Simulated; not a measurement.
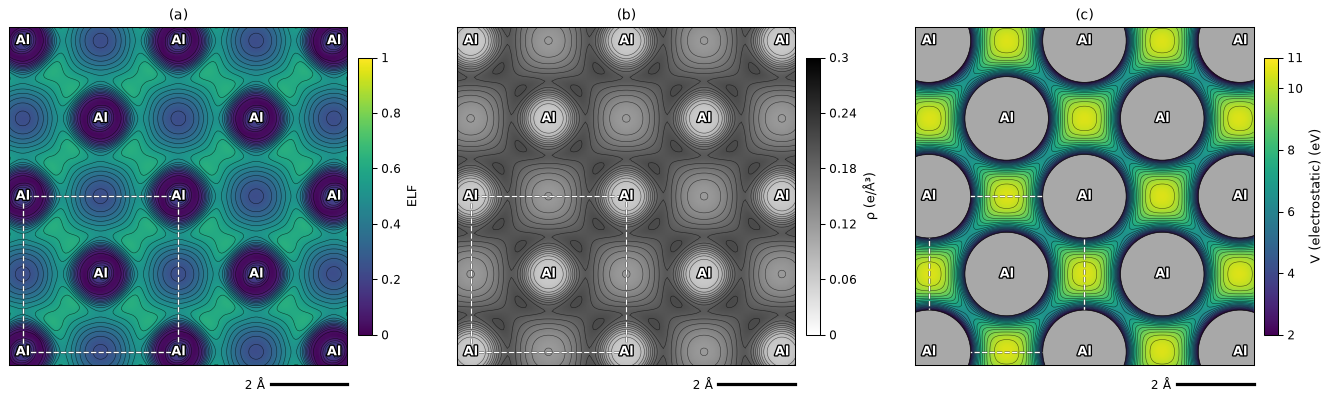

Figure 1: Al. (a) ELF; (b) valence electron density; (c) electrostatic potential energy of an electron on the (001) plane of the conventional cell. Grey discs cover the atomic cores in the potential map.

Space group Fm-3m.

Method: Kohn-Sham DFT of a periodic cell, HISS, built-in PAW.

The density is the valence pseudo-density of a PAW calculation; it isn't the true density close to the nuclei.

Input file:

```
crystal:
  lattice:
    - [0.0, 2.024805, 2.024805]
    - [2.024805, 0.0, 2.024805]
    - [2.024805, 2.024805, 0.0]
  atoms:
    - { symbol: Al, position: [0.0, 0.0, 0.0] }
hamiltonian:
  xc: hiss
  pseudopotentials: { kind: paw }
kpoints:
  mp_grid: { grid: [6, 6, 6] }
scf:
  occupations: { method: fermi_dirac, width: 0.05 }
  exx: { singularity: none }
output:
  forces: true
  stress: true
  eigenvalues: true
  write_density: true
  write_potential: true
  elf: true
  volumetric_format: npy
```

Command:

```sh
dft run input.yaml --threads 2 --pin off --max-ram 5632MiB --backend cpu --events-out ev --progress --plain --runs-dir out
```

Below, planes, directions and counts refer to the conventional cell (a = 4.05 Å, b = 4.05 Å, c = 4.05 Å, α = 90.00°, β = 90.00°, γ = 90.00°).

What do the fields say about this system?

The plane passes through Al nuclei.
Al–Al (2.86 Å): the density is about 0.2 e/Å³ at the midpoint; the ELF peaks at about 0.65 between the atoms.
Between the atoms the lowest density in this plane is 0.12 e/Å³.
Outside the cores the potential energy rises away from the atoms and is highest about 2.0 Å from the nearest atoms; its zero is arbitrary.

Cost: the HISS single point behind this took 3.3 s of wall time on 2 threads of Arm Neoverse V1, with a peak memory of 0.4 GiB. The host was shared, and the program was a development build.
